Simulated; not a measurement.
## Where Mg_Ca puts its levels in the gap of CaO (Fm-3m)

Charge states of Mg_Ca in CaO (Fm-3m), set against the band edges. Model: a cell of 54 host atoms with 1 Ca taken out and 1 Mg put in.

Method: place-levels on r2SCAN runs: charge-transition levels and formation energies with image-charge correction and potential alignment at the atomic sites; PAW set soft_1.

## Step 1: The structure

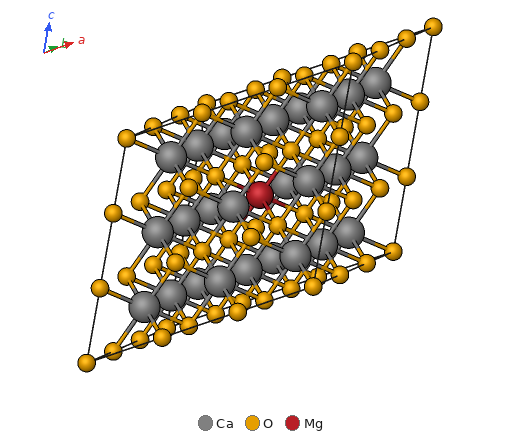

The starting structure, seen slightly off an axis (calcium grey, oxygen orange, magnesium red). Bonds to atoms that aren't drawn are left out. Some periodic images of atoms are drawn too.

The cell holds 54 atoms: 26 Ca, 27 O and 1 Mg. Its edges and angles: a = 10.173 Å, b = 10.173 Å, c = 10.173 Å, α = 60.0°, β = 60.0°, γ = 60.0°. It derives from CaO (space group Fm-3m). Nearest the centre at fractional (0.667, 0.667, 0.333): Mg51 at 0.00 Å, O28 at 2.40 Å, O44 at 2.40 Å, O32 at 2.40 Å, O34 at 2.40 Å, O46 at 2.40 Å, O50 at 2.40 Å, Ca21 at 3.39 Å.

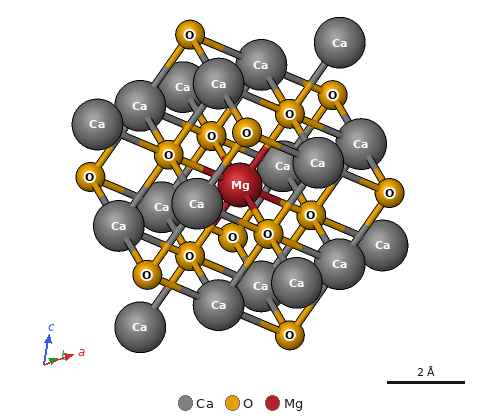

The atoms within 5 Å of the centre.

Coordinates:

```xyz
54
Lattice="0.0000 7.1931 7.1931 7.1931 0.0000 7.1931 7.1931 7.1931 0.0000" Properties=species:S:1:pos:R:3 pbc="T T T"
Ca    0.0000    0.0000    0.0000
O     2.3977    2.3977    2.3977
Ca    2.3977    2.3977    0.0000
O     4.7954    4.7954    2.3977
Ca    4.7954    4.7954    0.0000
O     7.1931    7.1931    2.3977
Ca    2.3977    0.0000    2.3977
O     4.7954    2.3977    4.7954
Ca    4.7954    2.3977    2.3977
O     7.1931    4.7954    4.7954
Ca    7.1931    4.7954    2.3977
O     9.5908    7.1931    4.7954
Ca    4.7954    0.0000    4.7954
O     7.1931    2.3977    7.1931
Ca    7.1931    2.3977    4.7954
O     9.5908    4.7954    7.1931
Ca    9.5908    4.7954    4.7954
O    11.9885    7.1931    7.1931
Ca    0.0000    2.3977    2.3977
O     2.3977    4.7954    4.7954
Ca    2.3977    4.7954    2.3977
O     4.7954    7.1931    4.7954
Ca    4.7954    7.1931    2.3977
O     7.1931    9.5908    4.7954
Ca    2.3977    2.3977    4.7954
O     4.7954    4.7954    7.1931
Ca    4.7954    4.7954    4.7954
O     7.1931    7.1931    7.1931
Ca    7.1931    7.1931    4.7954
O     9.5908    9.5908    7.1931
Ca    4.7954    2.3977    7.1931
O     7.1931    4.7954    9.5908
Ca    7.1931    4.7954    7.1931
O     9.5908    7.1931    9.5908
Ca    9.5908    7.1931    7.1931
O    11.9885    9.5908    9.5908
Ca    0.0000    4.7954    4.7954
O     2.3977    7.1931    7.1931
Ca    2.3977    7.1931    4.7954
O     4.7954    9.5908    7.1931
Ca    4.7954    9.5908    4.7954
O     7.1931   11.9885    7.1931
Ca    2.3977    4.7954    7.1931
O     4.7954    7.1931    9.5908
Ca    4.7954    7.1931    7.1931
O     7.1931    9.5908    9.5908
Ca    7.1931    9.5908    7.1931
O     9.5908   11.9885    9.5908
Ca    4.7954    4.7954    9.5908
O     7.1931    7.1931   11.9885
Mg    7.1931    7.1931    9.5908
O     9.5908    9.5908   11.9885
Ca    9.5908    9.5908    9.5908
O    11.9885   11.9885   11.9885
```

Known beforehand: the electronic dielectric constant, 3.85, and the static one, 16.67, computed on the host (DFPT, PBEsol, on the r2SCAN cell), and a cell off the functional's own equilibrium shifts the ionic part.

The cell's shortest repeat is 10.2 Å.

## Step 2: What was run first

Levels follow from differences of total energies between charge states, each relaxed by itself.

Random displacements of about 0.05 Å break the site symmetry at the start, so that the relaxation can reach a distorted minimum if there is one. Forces are taken at one point at (¼, ¼, ¼). The cell holds 1 electron more than the neutral one, with a uniform background that keeps it neutral on the whole. The electron count is odd, so at least one spin is unpaired; this run locks the moment at 1 μB.

The sampling was tested on the host first: at the k-points planned (1x1x1 shifted 0.25 0.25 0.25) its energy lies 0.005 eV an atom from the dense-mesh value, under the bound of 0.02 eV set for this test; that bounds the host's error, not the defect's.

One state's input; the others differ in charge, spin, start and seed, and in occupations where the table says so.

qm1_M1.relax/input.yaml

```yaml
crystal:
  lattice:
    - [0.0, 2.39769239, 2.39769239]
    - [2.39769239, 0.0, 2.39769239]
    - [2.39769239, 2.39769239, 0.0]
  atoms:
    - { symbol: Ca, position: [0.0, 0.0, 0.0] }
    - { symbol: O, position: [0.5, 0.5, 0.5] }
  supercell: [3, 3, 3]
  defects: [{ substitution: { at: 50, symbol: Mg } }]
total_charge: -1
basis:
  ecutwfc: 500
  xc_grid: 2
hamiltonian:
  xc: r2scan
  pseudopotentials: { kind: paw, paw: { folder: soft_1 } }
kpoints:
  mp_grid: { grid: [1, 1, 1], shift: [0.25, 0.25, 0.25] }
magnetization:
  spin_polarized: true
  initial_magnetization: 1
  spin_locking: { lock_magnetization: hard }
scf:
  occupations: { method: fixed }
  max_iter: 60
output:
  forces: true
  charged_corrections: { epsilon: 3.85, static_epsilon: 16.67 }
relax:
  f_tol: 0.02
  max_steps: 80
  random_displacement: { amplitude: 0.05, seed: 6555 }
checkpoint:
  write: "../qm1_M1.relax.run"
  compress: false
  write_wavefunctions: true
  write_every: 100000
```

On the command line:

```
$ dft run input.yaml --threads 4 --pin off --max-ram 7536MiB --backend cpu --events-out ev --progress --plain --runs-dir out
```

The relaxed structure is kept and the sampling changed to a 2×2×2 shifted mesh.

The run of this state that the levels use, under r2SCAN:

qm1_M1.point/input.yaml

```yaml
crystal:
  checkpoint: "../qm1_M1.relax.run"
  host: checkpoint
total_charge: -1
basis:
  ecutwfc: 500
  xc_grid: 2
hamiltonian:
  xc: r2scan
  pseudopotentials: { kind: paw, paw: { folder: soft_1 } }
kpoints:
  mp_grid: { grid: [2, 2, 2], shift: [0.5, 0.5, 0.5] }
magnetization:
  spin_polarized: true
  initial_magnetization: 1
  spin_locking: { lock_magnetization: hard }
scf:
  occupations: { method: fermi_dirac, width: 0.01 }
  max_iter: 60
output:
  forces: true
  eigenvalues: true
  charged_corrections:
    epsilon: 3.85
    static_epsilon: 16.67
    defect_position: [0.666667, 0.666667, 0.333333]
  eigenstates: { localisation: true }
  populations: true
  efg: {}
  band_densities: [{ bands: [v1, v1] }, { bands: [c1, c1] }]
  write_density: true
  write_potential: true
  volumetric_format: npy
checkpoint:
  read: "../qm1_M1.relax.run"
  write: "../qm1_M1.point.run"
  compress: false
  write_wavefunctions: false
  write_every: 100000
```

Relaxations under r2SCAN at one point at (¼, ¼, ¼); times on 4 threads of Arm Neoverse V1, shared host:

| charge | moment (μB) | occupations | outcome | steps | largest displacement against the far atoms (Å) | time |
| --- | --- | --- | --- | --- | --- | --- |
| −1 | 1 | fixed | converged | 7 | 0.11 | 5.1 min |
| 0 | 0 | fixed | converged | 5 | 0.10 | 90 s |
| +1 | 1 | fixed | converged | 5 | 0.10 | 4.8 min |

Single points under r2SCAN at a 2×2×2 shifted mesh; times on 4 threads of Arm Neoverse V1, shared host:

| charge | moment (μB) | occupations | outcome | time |
| --- | --- | --- | --- | --- |
| −1 | 1 | fermi-dirac | converged | 4.8 min |
| 0 | 0 | fermi-dirac | converged | 2 min |
| +1 | 1 | fermi-dirac | converged | 4.2 min |

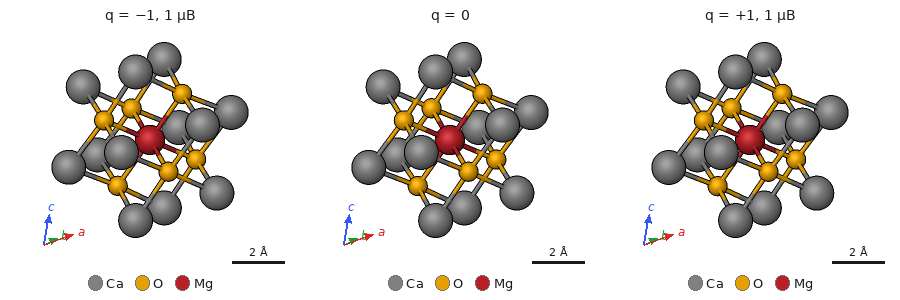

The structures near the centre after relaxation with r2SCAN, by charge.

Distances (Å) from Mg51 to the nearest atoms after relaxation with r2SCAN:

| charge | moment (μB) | 1. | 2. | 3. | 4. | 5. | 6. |
| --- | --- | --- | --- | --- | --- | --- | --- |
| −1 | 1 | O 2.29 | O 2.29 | O 2.29 | O 2.29 | O 2.29 | O 2.29 |
| 0 | 0 | O 2.29 | O 2.29 | O 2.30 | O 2.30 | O 2.31 | O 2.31 |
| +1 | 1 | O 2.29 | O 2.30 | O 2.30 | O 2.30 | O 2.30 | O 2.30 |

## Step 3: place-levels, r2SCAN

A charged cell interacts with its images and the background, and its potential has another zero than the host's. place-levels removes the first by a point-charge model, screened by the static dielectric constant since the ions have relaxed around the charge, and the second by comparing potentials at atoms far from the defect.

The host is a run of the defect-free crystal in the same cutoffs, grids and k-points, so that basis and sampling errors cancel in part in the differences. The host is run in a cell of 2 atoms on a matching mesh. Its band edges are searched through the zone by a band path, so the gap is smaller than, or equal to, that on the mesh. Chemical potentials are energies per atom of Ca (fcc) and Mg (hcp), run with the same functional and cutoff.

levels.point.yaml

```yaml
host:
  run: host.point.run
states: [qm1_M1.point.run, q0.point.run, qp1_M1.point.run]
geometry_from:
  qm1_M1.point.run: qm1_M1.relax.run
  q0.point.run: q0.relax.run
  qp1_M1.point.run: qp1_M1.relax.run
chemical_potentials:
  Ca:
    energy: -1821.671293
    dataset: <sha256 of the dataset>
  Mg:
    energy: -1926.407918
    dataset: "<sha256 of the dataset>"
epsilon: 3.85
static_epsilon: 16.67
vertical:
  - { from: qm1_M1.point.run, to: qm1_M1.point_neutral.run }
  - { from: qp1_M1.point.run, to: qp1_M1.point_neutral.run }
```

On the command line:

```
$ dft place-levels levels.point.yaml -- --threads 4 --pin off --max-ram 7536MiB
```

Numbers of over 12 decimals in the logs are rounded to 6 here.

What it wrote:

```text
[... repeated set-up lines and file paths are left out, and long positions are rounded to six places ...]
(+1/0) 0.000 eV above the valence edge (-0.171 eV without the band-filling correction), 4.197 eV under the conduction edge
(0/-1) 4.231 eV above the valence edge (+4.621 eV without the band-filling correction), in the conduction band
formation energy of charge +1: +1.306 eV with the Fermi level at the valence edge
formation energy of charge 0: +1.306 eV with the Fermi level at the valence edge
formation energy of charge -1: +5.538 eV with the Fermi level at the valence edge
vertical -1 to 0: no energy, since no alignment is typed
  the change from vertical[0].from (qm1_M1.point.run) to vertical[0].to (qm1_M1.point_neutral.run): by its potential at epsilon 3.85 it stands at 0.167 0.167 0.833, with an rms radius of about 5.6 Å (3.2 3.2 3.2 Å across the planes of the cell's vectors); [...]
vertical +1 to 0: no energy, since no alignment is typed
  the change from vertical[1].from (qp1_M1.point.run) to vertical[1].to (qp1_M1.point_neutral.run): by its potential at epsilon 3.85 it stands at 0.665 0.661 0.331, with an rms radius of about 6.7 Å (3.9 3.9 3.8 Å across the planes of the cell's vectors); [...]
  edges by r2scan, gap 4.197 eV; the host is sampled to repeats of 20.35 Å
  the defect's cells are sampled to repeats of 20.35 Å, like sampling
  charge +1: -64751.2273 eV with its correction of -0.095 eV, at epsilon 16.67, aligned at sites: -0.2322 eV, mean over 21 atomic sites at or beyond 5.09 Å from the defect at [0.6667, 0.6667, 0.3333], with +0.000000 for the charge's moments and without [...]
  states[2] (qp1_M1.point.run): levels filled in part (TS 0.005 eV): its energy is of no whole electron's
  charge 0: +0.000 eV for its dipole among its images, +0.000 omitted
  charge -1: -64731.9036 eV with its correction of +0.229 eV, at epsilon 16.67, aligned at sites: -0.0910 eV, mean over 21 atomic sites at or beyond 5.09 Å from the defect at [0.6667, 0.6667, 0.3333], with +0.000000 for the charge's moments and without [...]
  states[0] (qm1_M1.point.run): levels filled in part (TS 0.002 eV): its energy is of no whole electron's
  of states[2] (qp1_M1.point.run): it parts from the run at its places by a charge that spreads by about 3.9 Å along one vector (1.4 Å or more is wide), by its potential at epsilon 3.85, taken for that of held ions (one typed too small widens it), where the [...]
  of states[1] (q0.point.run): its alignment with the host at atomic sites is doubtful: the cell is too small to show whether the defect's potential has decayed: take a larger one
  of states[0] (qm1_M1.point.run): it parts from the run at its places by a charge that spreads by about 3.2 Å along one vector (1.4 Å or more is wide), by its potential at epsilon 3.85, taken for that of held ions (one typed too small widens it), where the [...]
  vertical[0].from (qm1_M1.point.run): levels filled in part (TS 0.002 eV): its energy is of no whole electron's
  of vertical[0].from (qm1_M1.point.run): its moments are held at its close (magnetization.spin_locking), by a field of 0.090 eV a Bohr magneton, and its energy and levels are of the state that this holds: a run that lets them go can end lower; [...]
  vertical[1].from (qp1_M1.point.run): levels filled in part (TS 0.005 eV): its energy is of no whole electron's
  of vertical[1].from (qp1_M1.point.run): its moments are held at its close (magnetization.spin_locking), by a field of 0.003 eV a Bohr magneton, and its energy and levels are of the state that this holds: a run that lets them go can end lower; [...]
```

Run time: 0.37 s. Hardware: 4 threads of Arm Neoverse V1, shared host.

Levels between the charges placed, in eV above the valence top:

|  | gap (eV) | (+1/0) | (0/−1) |
| --- | --- | --- | --- |
| r2SCAN | 4.20 | 0.00 | 4.23 |

Corrections by state:

| charge | moment (μB) | image terms and alignment (eV) | band filling (eV) | ε used | over the lowest of its charge, as the program ranks them, band filling apart (eV) |
| --- | --- | --- | --- | --- | --- |
| +1 | 1.0 | -0.095 | -0.171 | 16.67 | 0.000 |
| 0 | 0.0 | 0.000 | - | - | 0.000 |
| −1 | 1.0 | 0.229 | -0.389 | 16.67 | 0.000 |

The charged structures listed were also run neutral, and place-levels reads from each pair, by the potential or the spins, how wide the charge is by which they differ; that can be the carrier of either run.

| charge | rms radius (Å) | spread where it is widest against the cell (Å) | wide from (Å) | reading |
| --- | --- | --- | --- | --- |
| +1 | 6.7 | 3.91 | 1.44 | wide |
| −1 | 5.6 | 3.21 | 1.44 | wide |

The neutral runs of these pairs need not share the spin of the lowest neutral state, and very wide values only mean spread over the cell.

From the program's caveats on the states, each cut to its opening words:

- charge +1 (1 μB): it parts from the run at its places by a charge that spreads by about 3.9 Å along one vector (1.4 Å or more is wide), by its potential at epsilon 3.85, taken [...]
- charge +1 (1 μB): a band-filling correction moves a carrier to the host's band edge, which changes its energy by -0.171 eV
- charge +1 (1 μB), 0, −1 (1 μB): its alignment with the host at atomic sites is doubtful: the cell is too small to show whether the defect's potential has decayed: take a larger one
- charge +1 (1 μB): its moments are held at its close (magnetization.spin_locking), by a field of 0.003 eV a Bohr magneton, and its energy and levels are of the state that this [...]
- charge +1 (1 μB), −1 (1 μB): flagged: stability check not made
- charge −1 (1 μB): it parts from the run at its places by a charge that spreads by about 3.2 Å along one vector (1.4 Å or more is wide), by its potential at epsilon 3.85, taken [...]
- charge −1 (1 μB): a band-filling correction moves a carrier to the host's band edge, which changes its energy by -0.389 eV
- charge −1 (1 μB): its moments are held at its close (magnetization.spin_locking), by a field of 0.090 eV a Bohr magneton, and its energy and levels are of the state that this [...]

The host's formation energy from the elements is -3.216 eV per atom; it sets how far the chemical potentials can move.

Formation energies (eV), Ca-rich (Δμ(Ca) = 0.00 eV, Δμ(O) = -6.43 eV, Δμ(Mg) = 0.00 eV):

| charge | Fermi level at the valence top | at the conduction bottom |
| --- | --- | --- |
| +1 | 1.31 | 5.50 |
| 0 | 1.31 | 1.31 |
| −1 | 5.54 | 1.34 |

Formation energies (eV), O-rich (Δμ(O) = 0.00 eV, Δμ(Ca) = -6.43 eV, Δμ(Mg) = 0.00 eV):

| charge | Fermi level at the valence top | at the conduction bottom |
| --- | --- | --- |
| +1 | -5.13 | -0.93 |
| 0 | -5.13 | -5.13 |
| −1 | -0.90 | -5.09 |

Charge transition levels, in eV, zero at the valence-band top of the host:

|  | conduction bottom | valence top |
| --- | --- | --- |
| Mg_Ca | 4.20 | 0.00 |

|  | level | energy (eV) |
| --- | --- | --- |
| Mg_Ca | (+1/0) | 0.00 |
| Mg_Ca | (0/−1) | 4.23 |

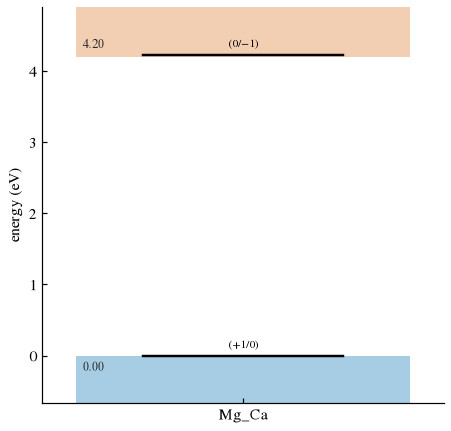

Charge transition levels. Shaded: valence and conduction bands.

## Step 4: Effect of the sampling

The relaxations' own energies give the levels at their sampling, for comparison.

levels.relax_mesh.yaml

```yaml
host:
  run: host.relax.run
states: [qm1_M1.relax.run, q0.relax.run, qp1_M1.relax.run]
chemical_potentials:
  Ca:
    energy: -1821.671293
    dataset: <sha256 of the dataset>
  Mg:
    energy: -1926.407918
    dataset: "<sha256 of the dataset>"
```

On the command line:

```
$ dft place-levels levels.relax_mesh.yaml -- --threads 4 --pin off --max-ram 7536MiB
```

What it wrote:

```text
(+1/0) 0.010 eV beneath the valence edge (-0.115 eV without the band-filling correction), in the valence band
[...]
formation energy of charge +1: +1.320 eV with the Fermi level at the valence edge
formation energy of charge 0: +1.309 eV with the Fermi level at the valence edge
formation energy of charge -1: +5.536 eV with the Fermi level at the valence edge
  edges by r2scan, gap 4.183 eV; the host is sampled to repeats of 10.17 Å
[... the lines on each state left out ...]
```

Wall time 0.12 s (4 threads).

Levels between neighbouring charges, in eV above the valence top:

|  | gap (eV) | (+1/0) | (0/−1) |
| --- | --- | --- | --- |
| one point at (¼, ¼, ¼) | 4.18 | -0.01 | 4.23 |
| a 2×2×2 shifted mesh | 4.20 | 0.00 | 4.23 |

Going from one point at (¼, ¼, ¼) to a 2×2×2 shifted mesh moves formation energies against the elements by up to 0.01 eV; band-filling terms, which differ between samplings, are in these energies.

## Step 5: Results

```
gap of the host                                                          : 4.20 eV (r2SCAN)
level (plus 1/0)                                                         : 0.00 eV above the valence top (-0.17 eV above the valence top without the band-filling term)
level (0/minus 1)                                                        : 4.23 eV above the valence top, past the conduction bottom (4.62 eV above the valence top without the band-filling term)
lowest of the charges placed, just above the valence top (0.02 eV)       : 0
lowest of the charges placed, just below the conduction bottom (0.02 eV) : 0
lowest formation energy at mid-gap of the charges run, Ca-rich           : 1.31 eV
lowest formation energy at mid-gap of the charges run, O-rich            : -5.13 eV
```

In words: Of the charges placed (−1, 0 and +1), 0 is the lowest from 0.02 eV above the valence top to 0.02 eV below the conduction bottom, a gap of 4.20 eV. States placed: +1 at 1 μB; 0 at 0 μB; −1 at 1 μB. Other spin states or structures, where not listed, weren't placed. The program finds carriers beyond a band edge of the host and adds a band-filling term at charge −1 (-0.39 eV) and +1 (-0.17 eV); steps to such a charge show no bound level, and a defect level inside a band would be read the same way. Mg is taken at its element; compounds, which aren't counted here, bound the chemical potentials and would shift these formation energies. The lowest formation energy (O-rich) is negative across the gap, so the defect would form by itself: these chemical potentials lie beyond what competing compounds allow, or the host is unstable against it. Going from one point at (¼, ¼, ¼) to a 2×2×2 shifted mesh moves formation energies against the elements by up to 0.01 eV; band-filling terms, which differ between samplings, are in these energies. The program doubts the alignment of potentials for at least one state, a sign that the cell is small. Limits: r2SCAN makes the gap too small and tends to spread out bound carriers; where a gas molecule sets a chemical potential or the host's formation energy, its binding is uncorrected.

[Logs are printed without paths, hosts, clocks, repeated set-up lines and the standing remarks that a program may print on its own settings, such as how far it seeks lower states.]

[Hosts, paths, dates, database ids (printed as entryN), source tags and the programs' standing remarks are cut or masked in the printed files.]

[Where a table of states has a column of steps, it counts the stored structures, which are thinned; the runs took as many ionic steps or more.]

[A defect's name tells the site on which it was built; relaxed atoms can leave that site.]

[For some hosts the program warned that the k-mesh of the response run may be too coarse for force constants and the static dielectric constant; such warnings are not shown here.]
